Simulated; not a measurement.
# The substitutional impurity As_F in MgF2 (P4_2/mnm) at charge 0

Aim: the structure, spin and electronic states of As_F in MgF2 (P4_2/mnm) with charge 0. The model is a cell of 72 host atoms with 1 F taken out and 1 As put in.

Method: plane-wave PAW DFT, PBEsol; relaxation and single points of a defect supercell.

## 1. The starting structure

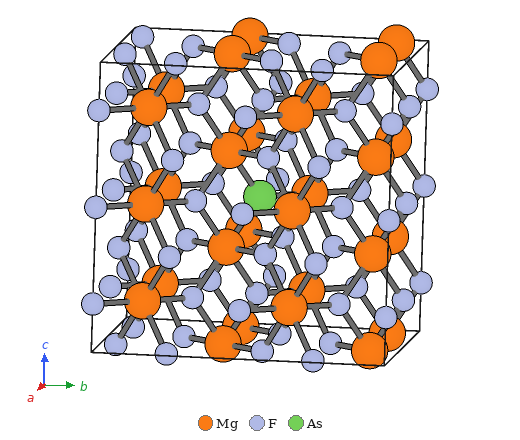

Start, viewed slightly off an axis; magnesium orange, fluorine light blue, arsenic green. Bonds to atoms that aren't drawn are left out. Some periodic images of atoms are drawn too.

The cell holds 72 atoms: 24 Mg, 47 F and 1 As. Cell: a = 9.279 Å, b = 9.279 Å, c = 9.191 Å, α = 90.0°, β = 90.0°, γ = 90.0°. It derives from MgF2 (space group P4_2/mnm). Nearest the centre at fractional (0.402, 0.598, 0.500): As28 at 0.00 Å, Mg25 at 1.99 Å, Mg62 at 2.00 Å, Mg68 at 2.00 Å, F48 at 2.58 Å, F35 at 2.82 Å, F9 at 2.82 Å, F29 at 2.82 Å.

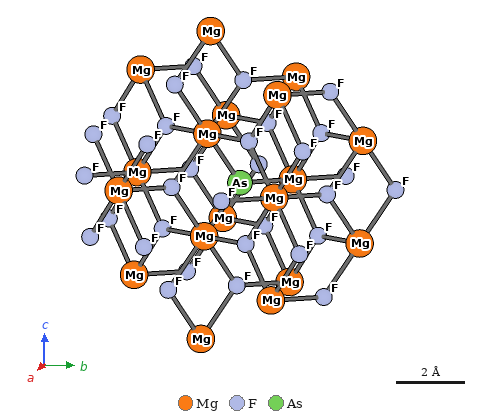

The atoms within 5 Å of the centre.

The host's dielectric constants go in as inputs: (2.03, 2.03, 2.06) for the electrons alone, (5.73, 5.73, 4.84) with the ions, from a response run on this crystal (DFPT, PBEsol) at that run's own cell.

The cell's shortest repeat is 9.2 Å.

The run is spin-polarised, with the moment locked to 2 μB.

## 2. Relaxation, PBEsol

Random displacements of about 0.05 Å break the site symmetry at the start, so that the relaxation can reach a distorted minimum if there is one. Forces are taken at one point at (¼, ¼, ¼). The moment is locked at 2 μB to get this spin state; other moments, where tried, are runs of their own.

q0_M2.relax/input.yaml reads:

```yaml
crystal:
  lattice:
    - [9.27873723, 0.0, 0.0]
    - [0.0, 9.27873723, 0.0]
    - [0.0, 0.0, 9.19092355]
  atoms:
    - { symbol: Mg, position: [0.25, 0.25, 0.16666667] }
    - { symbol: Mg, position: [0.0, 0.0, 0.0] }
    - { symbol: F, position: [0.34826869, 0.34826869, 0.0] }
    - { symbol: F, position: [0.40173131, 0.09826869, 0.16666667] }
    - { symbol: F, position: [0.15173131, 0.15173131, 0.0] }
    - { symbol: F, position: [0.09826869, 0.40173131, 0.16666667] }
    - { symbol: Mg, position: [0.25, 0.25, 0.5] }
    - { symbol: Mg, position: [0.0, 0.0, 0.33333333] }
    - { symbol: F, position: [0.34826869, 0.34826869, 0.33333333] }
    - { symbol: F, position: [0.40173131, 0.09826869, 0.5] }
    - { symbol: F, position: [0.15173131, 0.15173131, 0.33333333] }
    - { symbol: F, position: [0.09826869, 0.40173131, 0.5] }
    - { symbol: Mg, position: [0.25, 0.25, 0.83333333] }
    - { symbol: Mg, position: [0.0, 0.0, 0.66666667] }
    - { symbol: F, position: [0.34826869, 0.34826869, 0.66666667] }
    - { symbol: F, position: [0.40173131, 0.09826869, 0.83333333] }
    - { symbol: F, position: [0.15173131, 0.15173131, 0.66666667] }
    - { symbol: F, position: [0.09826869, 0.40173131, 0.83333333] }
    - { symbol: Mg, position: [0.25, 0.75, 0.16666667] }
    - { symbol: Mg, position: [0.0, 0.5, 0.0] }
    - { symbol: F, position: [0.34826869, 0.84826869, 0.0] }
    - { symbol: F, position: [0.40173131, 0.59826869, 0.16666667] }
    - { symbol: F, position: [0.15173131, 0.65173131, 0.0] }
    - { symbol: F, position: [0.09826869, 0.90173131, 0.16666667] }
    - { symbol: Mg, position: [0.25, 0.75, 0.5] }
    - { symbol: Mg, position: [0.0, 0.5, 0.33333333] }
    - { symbol: F, position: [0.34826869, 0.84826869, 0.33333333] }
    - { symbol: As, position: [0.40173131, 0.59826869, 0.5] }
    - { symbol: F, position: [0.15173131, 0.65173131, 0.33333333] }
    - { symbol: F, position: [0.09826869, 0.90173131, 0.5] }
    - { symbol: Mg, position: [0.25, 0.75, 0.83333333] }
    - { symbol: Mg, position: [0.0, 0.5, 0.66666667] }
    - { symbol: F, position: [0.34826869, 0.84826869, 0.66666667] }
    - { symbol: F, position: [0.40173131, 0.59826869, 0.83333333] }
    - { symbol: F, position: [0.15173131, 0.65173131, 0.66666667] }
    - { symbol: F, position: [0.09826869, 0.90173131, 0.83333333] }
    - { symbol: Mg, position: [0.75, 0.25, 0.16666667] }
    - { symbol: Mg, position: [0.5, 0.0, 0.0] }
    - { symbol: F, position: [0.84826869, 0.34826869, 0.0] }
    - { symbol: F, position: [0.90173131, 0.09826869, 0.16666667] }
    - { symbol: F, position: [0.65173131, 0.15173131, 0.0] }
    - { symbol: F, position: [0.59826869, 0.40173131, 0.16666667] }
    - { symbol: Mg, position: [0.75, 0.25, 0.5] }
    - { symbol: Mg, position: [0.5, 0.0, 0.33333333] }
    - { symbol: F, position: [0.84826869, 0.34826869, 0.33333333] }
    - { symbol: F, position: [0.90173131, 0.09826869, 0.5] }
    - { symbol: F, position: [0.65173131, 0.15173131, 0.33333333] }
    - { symbol: F, position: [0.59826869, 0.40173131, 0.5] }
    - { symbol: Mg, position: [0.75, 0.25, 0.83333333] }
    - { symbol: Mg, position: [0.5, 0.0, 0.66666667] }
    - { symbol: F, position: [0.84826869, 0.34826869, 0.66666667] }
    - { symbol: F, position: [0.90173131, 0.09826869, 0.83333333] }
    - { symbol: F, position: [0.65173131, 0.15173131, 0.66666667] }
    - { symbol: F, position: [0.59826869, 0.40173131, 0.83333333] }
    - { symbol: Mg, position: [0.75, 0.75, 0.16666667] }
    - { symbol: Mg, position: [0.5, 0.5, 0.0] }
    - { symbol: F, position: [0.84826869, 0.84826869, 0.0] }
    - { symbol: F, position: [0.90173131, 0.59826869, 0.16666667] }
    - { symbol: F, position: [0.65173131, 0.65173131, 0.0] }
    - { symbol: F, position: [0.59826869, 0.90173131, 0.16666667] }
    - { symbol: Mg, position: [0.75, 0.75, 0.5] }
    - { symbol: Mg, position: [0.5, 0.5, 0.33333333] }
    - { symbol: F, position: [0.84826869, 0.84826869, 0.33333333] }
    - { symbol: F, position: [0.90173131, 0.59826869, 0.5] }
    - { symbol: F, position: [0.65173131, 0.65173131, 0.33333333] }
    - { symbol: F, position: [0.59826869, 0.90173131, 0.5] }
    - { symbol: Mg, position: [0.75, 0.75, 0.83333333] }
    - { symbol: Mg, position: [0.5, 0.5, 0.66666667] }
    - { symbol: F, position: [0.84826869, 0.84826869, 0.66666667] }
    - { symbol: F, position: [0.90173131, 0.59826869, 0.83333333] }
    - { symbol: F, position: [0.65173131, 0.65173131, 0.66666667] }
    - { symbol: F, position: [0.59826869, 0.90173131, 0.83333333] }
  host:
    repeats: [2, 2, 3]
    atoms:
      - { symbol: Mg, position: [0.5, 0.5, 0.5] }
      - { symbol: Mg, position: [0.0, 0.0, 0.0] }
      - { symbol: F, position: [0.69653738, 0.69653738, 0.0] }
      - { symbol: F, position: [0.80346262, 0.19653738, 0.5] }
      - { symbol: F, position: [0.30346262, 0.30346262, 0.0] }
      - { symbol: F, position: [0.19653738, 0.80346262, 0.5] }
basis:
  ecutwfc: 420
  xc_grid: 2
hamiltonian:
  xc: pbesol
  pseudopotentials: { kind: paw, paw: { folder: soft_1 }, xc_functional: pbe }
kpoints:
  mp_grid: { grid: [1, 1, 1], shift: [0.25, 0.25, 0.25] }
magnetization:
  spin_polarized: true
  initial_magnetization: 2
  spin_locking: { lock_magnetization: hard }
scf:
  occupations: { method: fixed }
  max_iter: 80
output:
  forces: true
  charged_corrections:
    epsilon: [2.03, 2.03, 2.06]
    static_epsilon: [5.73, 5.73, 4.84]
    defect_position: [0.401731, 0.598269, 0.5]
relax:
  f_tol: 0.02
  max_steps: 80
  random_displacement: { amplitude: 0.05, seed: 1497 }
checkpoint:
  write: "../q0_M2.relax.run"
  compress: false
  write_wavefunctions: true
  write_every: 100000
```

Command:

```bash
dft run input.yaml --threads 4 --pin off --max-ram 15073MiB --backend cpu --events-out ev --progress --plain --runs-dir out
```

Numbers of over 12 decimals in the logs are rounded to 6 here.

The log of the run:

```text
[... repeated set-up lines and file paths are left out, and long positions are rounded to six places ...]
Engine: dft, aarch64-unknown-linux-gnu
Pseudopotentials: kind: paw
Pseudopotential: Mg, paw, valence charge 10, recommended cutoff 420 eV (normal), soft_1/Mg.paw
Pseudopotential: F, paw, valence charge 7, recommended cutoff 420 eV (normal), soft_1/F.paw
Pseudopotential: As, paw, valence charge 15, recommended cutoff 420 eV (normal), soft_1/As.paw
Functional definition: PBEsol
  exchange = pbesol_x
  correlation = pbesol_c
Crystal: 72 atoms, lattice volume = 791.292 Å³
Basis set: ecut = 420 eV, 15483 PW (Γ), exchange–correlation on 128×128×128 points (8 copies of the dense FFT grid, shifted against one another)
Bands: 365, of which v1, the nominal top of the filled ones, is band 292 counted from 1 (291 counted from 0)
Symmetry: 1 space group operations
k-points: 1
Non-local potential: Mg, projectors of the file, l = 0: 3, l = 1: 2, l = 2: 1
Non-local potential: F, projectors of the file, l = 0: 2, l = 1: 2, l = 2: 1
Non-local potential: As, projectors of the file, l = 0: 2, l = 1: 2, l = 2: 3, l = 3: 1
PAW form: soft (Blöchl's): semilocal exchange-correlation on the pseudo side does not see the compensation charge
PAW frozen core: Mg, regenerated for the run's functional, and the local potential with it (the file was generated under x = pbe(κ = 0.804, μ = 0.219515), c = pbe(β = 0.066725))
PAW frozen core: F, regenerated for the run's functional, and the local potential with it (the file was generated under x = pbe(κ = 0.804, μ = 0.219515), c = pbe(β = 0.066725))
PAW frozen core: As, regenerated for the run's functional, and the local potential with it (the file was generated under x = pbe(κ = 0.804, μ = 0.219515), c = pbe(β = 0.066725))
PAW one-centre angular grid: Mg, 110 points (default); XC on 64 Gauss nodes
PAW one-centre angular grid: F, 110 points (default); XC on 64 Gauss nodes
PAW one-centre angular grid: As, 590 points (default); XC on 64 Gauss nodes
Initial density: superposition of atomic densities (chi_scale 0.1, normalization cell, long waves 1 % of neutral atoms (reshape's long-wave potential 1.01 eV rms, cloud 1.98 Å wide))
Starting moments: Σ|m| = 2 μB on 72 of 72 sites
Initial wavefunctions: pseudopotential atomic-orbital guess
Functional: x = pbesol(κ = 0.804, μ = 0.123457), c = pbesol(β = 0.046)
SCF iter   1: F=—  HF=-88481.366860 eV  |F-HF|=—  |Δ(HF+E_count)|=         —  Δρ=7.12e-2 (↑6.36e-2 ↓7.12e-2)  dr2=1.73e2  dr2_m=7.67e-1  M=2.000 μB ∫|m|=2.105 μB  β_m=0.30  ethr=3.10e-3  ⟨swp⟩=6.0  Hψ=2200  notcnv=0  defer=136
preconditioner: auto → Resta (q_TF=auto, 2.594 Å⁻¹)  ε∞=3.1  [insulator: Δε(μ)=0.027 eV  Ē_g=17.691 eV  n_scr=250 (ndim 8)  ℏωp=25.8 eV  f_vac=0.004  ε∞_Penn≈3.1]
spin=Collinear: Resta preconditioning applied to the charge; magnetization (m = ρ↑ − ρ↓) channel mixes plain (no charge-response kernel on spin).
SCF iter   2: F=—  HF=-88444.071658 eV  |F-HF|=—  |Δ(HF+E_count)|=    3.73e1  Δρ=3.88e-2 (↑3.52e-2 ↓3.88e-2)  dr2=5.57e1  dr2_m=3.00e-1  M=2.000 μB ∫|m|=2.116 μB  β_m=0.44  ethr=3.10e-3  ⟨swp⟩=3.0  Hψ=1330  notcnv=0  defer=140
SCF iter   3: F=—  HF=-88431.848397 eV  |F-HF|=—  |Δ(HF+E_count)|=    1.22e1  Δρ=2.01e-2 (↑1.59e-2 ↓2.01e-2)  dr2=7.83e0  dr2_m=3.48e-1  M=2.000 μB ∫|m|=2.203 μB  β_m=0.49  ethr=3.10e-3  ⟨swp⟩=3.0  Hψ=1332  notcnv=0  defer=140
SCF iter   4: F=—  HF=-88430.568754 eV  |F-HF|=—  |Δ(HF+E_count)|=    1.28e0  Δρ=7.98e-3 (↑7.03e-3 ↓7.98e-3)  dr2=1.64e0  dr2_m=8.81e-2  M=2.000 μB ∫|m|=2.148 μB  β_m=0.59  ethr=1.34e-3  ⟨swp⟩=2.0  Hψ=1180  notcnv=0  defer=140
SCF iter   5: F=—  HF=-88430.356839 eV  |F-HF|=—  |Δ(HF+E_count)|=   2.12e-1  Δρ=2.40e-3 (↑1.92e-3 ↓2.40e-3)  dr2=1.69e-1  dr2_m=4.79e-3  M=2.000 μB ∫|m|=2.094 μB  β_m=0.66  ethr=2.81e-4  ⟨swp⟩=2.0  Hψ=1128  notcnv=0  defer=140
SCF iter   6: F=—  HF=-88430.358540 eV  |F-HF|=—  |Δ(HF+E_count)|=   1.70e-3  Δρ=9.27e-4 (↑7.95e-4 ↓9.27e-4)  dr2=1.84e-2  dr2_m=4.99e-4  M=2.000 μB ∫|m|=2.073 μB  β_m=0.73  ethr=2.89e-5  ⟨swp⟩=3.0  Hψ=1442  notcnv=0  defer=142
SCF iter   7: F=—  HF=-88430.365388 eV  |F-HF|=—  |Δ(HF+E_count)|=   6.85e-3  Δρ=4.82e-4 (↑4.19e-4 ↓4.82e-4)  dr2=4.50e-3  dr2_m=7.60e-5  M=2.000 μB ∫|m|=2.068 μB  β_m=0.71  ethr=3.15e-6  ⟨swp⟩=3.0  Hψ=969  notcnv=0  defer=142
SCF iter   8: F=—  HF=-88430.368364 eV  |F-HF|=—  |Δ(HF+E_count)|=   2.98e-3  Δρ=1.45e-4 (↑1.12e-4 ↓1.45e-4)  dr2=3.90e-4  dr2_m=1.11e-5  M=2.000 μB ∫|m|=2.066 μB  β_m=0.77  ethr=7.71e-7  ⟨swp⟩=2.0  Hψ=1126  notcnv=0  defer=142
SCF iter   9: F=—  HF=-88430.368581 eV  |F-HF|=—  |Δ(HF+E_count)|=   2.17e-4  Δρ=4.50e-5 (↑4.46e-5 ↓4.50e-5)  dr2=4.14e-5  dr2_m=3.03e-7  M=2.000 μB ∫|m|=2.066 μB  β_m=0.77  ethr=6.68e-8  ⟨swp⟩=2.0  Hψ=972  notcnv=0  defer=142
SCF iter  10: F=—  HF=-88430.368602 eV  |F-HF|=—  |Δ(HF+E_count)|=   2.15e-5  Δρ=2.44e-5 (↑1.88e-5 ↓2.44e-5)  dr2=9.21e-6  dr2_m=4.03e-7  M=2.000 μB ∫|m|=2.066 μB  β_m=0.71  ethr=1.71e-9  ⟨swp⟩=4.0  Hψ=2184  notcnv=0
SCF iter  11: F=-88430.368604 eV  HF=-88430.368604 eV  |F-HF|=4.05e-7  |Δ(HF+E_count)|=   1.50e-6  Δρ=7.67e-6 (↑4.62e-6 ↓7.67e-6)  dr2=8.07e-7  dr2_m=9.10e-8  M=2.000 μB ∫|m|=2.066 μB  ethr=1.58e-9  ⟨swp⟩=3.5  Hψ=1785  notcnv=0
SCF 1 converged in 11 iterations: F = -88430.368604 eV  dr2 = 8.07e-7
  greatest PAW one-centre occupation: 1.001 electrons in one spin orbital (limit 2), on the Mg atom at site 67 (counted from 0), in its partial waves of l = 1
relax step   1: F+E_penalty+E_count = -88430.36860434 eV  Δ(F+E_penalty+E_count) = +0.000e0 eV  max|allowed force component| = 6.692e0 eV/Å  Δτ_max = 0.0000 Å  (11 SCF iters, dr2 threshold 1.00e-5 eV, accepted)
[... the SCF cycles and remarks between the steps are left out from here to the last step ...]
relax step   2: F+E_penalty+E_count = -88433.69783158 eV  Δ(F+E_penalty+E_count) = -3.329e0 eV  max|allowed force component| = 2.802e0 eV/Å  Δτ_max = 0.1948 Å  (8 SCF iters, dr2 threshold 1.00e-4 eV, accepted)
relax step   3: F+E_penalty+E_count = -88435.34502164 eV  Δ(F+E_penalty+E_count) = -1.647e0 eV  max|allowed force component| = 7.193e-1 eV/Å  Δτ_max = 0.1987 Å  (7 SCF iters, dr2 threshold 1.00e-4 eV, accepted)
relax step   4: F+E_penalty+E_count = -88435.83786556 eV  Δ(F+E_penalty+E_count) = -4.928e-1 eV  max|allowed force component| = 2.330e-1 eV/Å  Δτ_max = 0.2000 Å  (7 SCF iters, dr2 threshold 3.41e-5 eV, accepted)
relax step   5: F+E_penalty+E_count = -88435.85923434 eV  Δ(F+E_penalty+E_count) = -2.137e-2 eV  max|allowed force component| = 7.072e-2 eV/Å  Δτ_max = 0.0329 Å  (6 SCF iters, dr2 threshold 3.58e-6 eV, accepted)
relax step   6: F+E_penalty+E_count = -88435.86132190 eV  Δ(F+E_penalty+E_count) = -2.088e-3 eV  max|allowed force component| = 9.185e-3 eV/Å  Δτ_max = 0.0067 Å  (6 SCF iters, dr2 threshold 4.61e-7 eV, accepted)
iter 1 solved again at ethr=5.51e-12 eV; its pass at ethr=3.10e-3 eV (dr2=3.22e-8 eV) is discarded
SCF iter   1: F=—  HF=-88435.861322 eV  |F-HF|=—  |Δ(HF+E_count)|=         —  Δρ=1.14e-6 (↑1.05e-6 ↓1.14e-6)  dr2=3.21e-8  dr2_m=1.21e-9  M=2.000 μB ∫|m|=2.052 μB  β_m=0.30  ethr=5.51e-12  ⟨swp⟩=1.0  Hψ=1786  notcnv=0  defer=136
SCF iter   2: F=-88435.861322 eV  HF=-88435.861322 eV  |F-HF|=3.77e-9  |Δ(HF+E_count)|=   3.58e-9  Δρ=8.16e-7 (↑7.33e-7 ↓8.16e-7)  dr2=1.81e-8  dr2_m=7.79e-10  M=2.000 μB ∫|m|=2.052 μB  ethr=5.49e-12  ⟨swp⟩=2.5  Hψ=1325  notcnv=0
SCF 7 converged in 2 iterations: F = -88435.861322 eV  dr2 = 1.81e-8
relax step   7: F+E_penalty+E_count = -88435.86132191 eV  Δ(F+E_penalty+E_count) = -5.151e-9 eV  max|allowed force component| = 9.188e-3 eV/Å  Δτ_max = 0.0000 Å  (2 SCF iters, accepted)
NSCF: frozen V_eff on 1 k-points
the band table was solved once a step of the walk had ended and its energy, with any forces and stress, was formed, with the checks that follow a solve (3060 applications of the Hamiltonian). They found nothing against the state; [...]
SCF converged after 2 iterations
Magnetization: 2.0000 μB (293.0000 up, 291.0000 down)
Absolute magnetization: 2.0439 μB (∫|ρ↑−ρ↓|, with the PAW one-centre terms)
Spin contamination: 0.0034 ħ² per cell (⟨S²⟩ above its minimum at these occupations)
Per-site moments (μB) at R_I (Å): [(0.000212229, 0.817460), (4.807492491972542e-6, 0.805845), (0.000326709, 0.819305), [... 69 left out ...]
Free energy (F): -88435.861322 eV
Harris-Foulkes:  -88435.861322 eV  (|F-HF|=3.77e-9)
Internal energy: -88435.861322 eV  (E = F + TS)
E sigma→0 (E₀):  -88435.861322 eV
Fermi energy:    6.181888 (↑ 6.181888, ↓ 6.163537) eV
--- Per-component energies (eV) ---
  E_band       = -9980.997443
  E_kinetic    = 11162.415040
  E_local      = -67278.346240  (includes V_loc(G=0)·N_el)
  E_nonlocal   = 8409.662763
  E_hartree    = 23908.736372
  E_xc         = -4306.730592
  E_vxc        = -5546.438848  (∫ρ·V_xc dr)
  E_paw        = -18244.750661  (= ΣΔE_a)
  E_vpaw       = -4545.791631  (= ΣTr[D̂ρ^β])
  E_aug_tail   = 0.029301  (compensation charges beyond the density's cutoff)
  E_ewald      = -42091.251235
  E_core_change = 4.373931  (= ΣΔE_core)
  E_smearing   = -0.000000  (= −TS)
  E_closure    = 0.000000  (closes the sum)
  Σ components = -88435.861322   (vs F -88435.861322, Δ=0.00e0)
--- Forces (eV/Å), atoms counted from 1 ---
  atom   1  Mg    -0.00510877    -0.00154580    -0.00134670
  atom   2  Mg    -0.00162062    -0.00017040    -0.00115194
  [... 12 atoms left out ...]
  atom  15  F      0.00368422     0.00299731     0.00083262
  [... 9 atoms left out ...]
  atom  25  Mg    -0.00918728     0.00320342     0.00098942
  [... 2 atoms left out ...]
  atom  28  As     0.00235564    -0.00038343    -0.00012615
  atom  29  F      0.00411480     0.00044743     0.00428022
  [... 3 atoms left out ...]
  atom  33  F      0.00106032     0.00059306    -0.00259331
  [... 1 atom left out ...]
  atom  35  F      0.00353078     0.00149618    -0.00429611
  [... 12 atoms left out ...]
  atom  48  F      0.00057898     0.00025546     0.00040072
  [... 13 atoms left out ...]
  atom  62  Mg    -0.00105294     0.00020901    -0.00294981
  [... 5 atoms left out ...]
  atom  68  Mg    -0.00222236     0.00156305     0.00300240
  [... 2 atoms left out ...]
  atom  71  F     -0.00581320    -0.00409092    -0.00205123
  [... 1 atom left out ...]
  max |Σ_I F_I| component: 1.28e-4 eV/Å
--- Band table (eV) ---
  k-point 0 ↑: bands = ["-68.0866", "-68.0843", "-68.0372", "-68.0367", [... 357 left out ...] "18.0303", "18.0686", "18.1105", "18.1827"]
  k-point 0 ↓: bands = ["-68.0865", "-68.0841", "-68.0283", "-68.0277", [... 357 left out ...] "18.0739", "18.0958", "18.1555", "18.2128"]
--- Relaxed structure (7 steps of the walk, 7 accepted, 0 SCFs on fresh bases) ---
  F+E_penalty+E_count = -88435.86132191 eV   max|allowed force component| = 9.188e-3 eV/Å
  atoms:
    - { symbol: Mg, position: [0.251344, 0.248422, 0.165331] }
    - { symbol: Mg, position: [0.002412, -0.002101, -0.000116] }
    [... 12 atoms left out ...]
    - { symbol: F, position: [0.360371, 0.335829, 0.671468] }
    [... 9 atoms left out ...]
    - { symbol: Mg, position: [0.212857, 0.787220, 0.499755] }
    [... 2 atoms left out ...]
    - { symbol: As, position: [0.390108, 0.612160, 0.499997] }
    - { symbol: F, position: [0.129019, 0.670668, 0.327630] }
    [... 3 atoms left out ...]
    - { symbol: F, position: [0.329115, 0.871776, 0.672165] }
    [... 1 atom left out ...]
    - { symbol: F, position: [0.128983, 0.670683, 0.672018] }
    [... 12 atoms left out ...]
    - { symbol: F, position: [0.613807, 0.385745, 0.499788] }
    [... 13 atoms left out ...]
    - { symbol: Mg, position: [0.528335, 0.471902, 0.322058] }
    [... 5 atoms left out ...]
    - { symbol: Mg, position: [0.528442, 0.471751, 0.677637] }
    [... 2 atoms left out ...]
    - { symbol: F, position: [0.665017, 0.639482, 0.671658] }
    [... 1 atom left out ...]
```

It took 3.6 min on 4 threads of Arm Neoverse V1, shared host; peak memory 3.2 GiB; 14 min of CPU time.

(Continued in part 2 of 2.)

[Logs are printed without paths, hosts, clocks, repeated set-up lines and the standing remarks that a program may print on its own settings, such as how far it seeks lower states.]

[Hosts, paths, dates, database ids (printed as entryN), source tags and the programs' standing remarks are cut or masked in the printed files.]

[A defect's name tells the site on which it was built; relaxed atoms can leave that site.]

[For some hosts the program warned that the k-mesh of the response run may be too coarse for force constants and the static dielectric constant; such warnings are not shown here.]
